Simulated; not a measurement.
# V_S in ZnS: formation energy and charge states

An S vacancy (V_S) in ZnS (F4̄3m), in a supercell of 54 atoms, by r²SCAN. Zero on the horizontal axis is the valence edge.

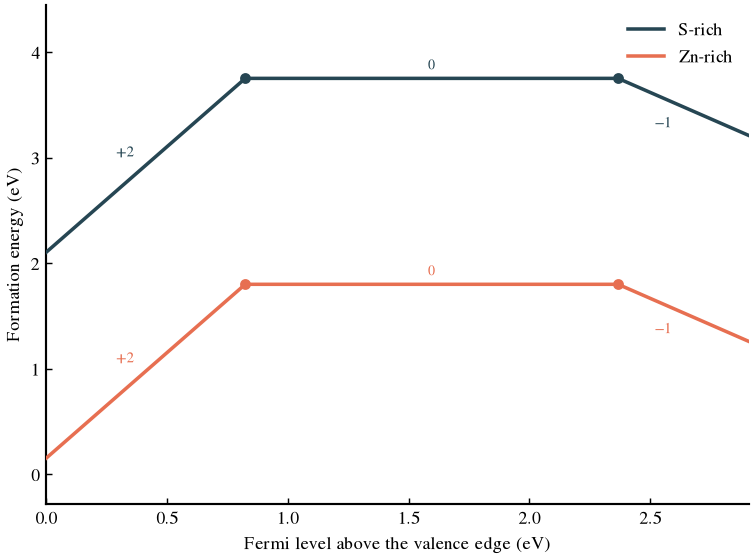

As the Fermi level rises through the gap, the lowest state goes +2 → 0 → −1. The transition levels are ε(+2/0) = 0.82 eV and ε(0/−1) = 2.37 eV above the valence edge. +1 is never the lowest state: the defect goes from +2 straight to 0, which is called negative-U behaviour. Going from S-rich to Zn-rich conditions lowers all formation energies by 1.95 eV and leaves the transition levels where they are. Each limit is set by that element alone; where another compound of these elements is stable, the true range is narrower. Charge states from +2 to −1 were run. The corrections for finite cell size reach 0.38 eV. The gap is 2.91 eV in r²SCAN, as a rule still less than the measured one.

Unless a measurement is named, the values are calculated.

Measured cost of this study's runs, whether or not they are used above, all on 4 threads of Arm Neoverse V2, shared host:

| run | level | formula | atoms | charge | k-mesh | cutoff | runs | wall time |
| --- | --- | --- | --- | --- | --- | --- | --- | --- |
| relaxation of atoms | r2SCAN, spin-polarised | Zn27S26 | 53 | -1 | 1×1×1 | 500 eV | 1 | 13 min |
| relaxation of atoms | r2SCAN | Zn27S26 | 53 | 0 | 1×1×1 | 500 eV | 1 | 2.2 min |
| relaxation of atoms | r2SCAN, spin-polarised | Zn27S26 | 53 | +1 | 1×1×1 | 500 eV | 1 | 3.7 min |
| relaxation of atoms | r2SCAN | Zn27S26 | 53 | +2 | 1×1×1 | 500 eV | 1 | 3 min |
| relaxation of atoms and bands | r2SCAN | ZnS | 2 | 0 | 3×3×3 | 500 eV | 1 | 2.5 s |
| SCF and fields at the nuclei, from a saved state | r2SCAN, spin-polarised | Zn27S26 | 53 | -1 | 2×2×2 | 500 eV | 1 | 6.2 min |
| SCF, from a saved state | r2SCAN | Zn27S26 | 53 | 0 | 2×2×2 | 500 eV | 4 | 2.4 to 2.7 min each |
| SCF and fields at the nuclei, from a saved state | r2SCAN, spin-polarised | Zn27S26 | 53 | +1 | 2×2×2 | 500 eV | 1 | 5.8 min |
| SCF, from a saved state | r2SCAN | Zn27S26 | 53 | +2 | 2×2×2 | 500 eV | 1 | 3.2 min |
| SCF and bands | r2SCAN | ZnS | 2 | 0 | 6×6×6 | 500 eV | 1 | 2.4 s |
| place-levels (post-processing) | r2SCAN | Zn27S26 | 53 | 0 | – | – | 1 | 0.37 s |

Each time is that of one step. Some steps read the files of earlier runs, which need not all be listed here.
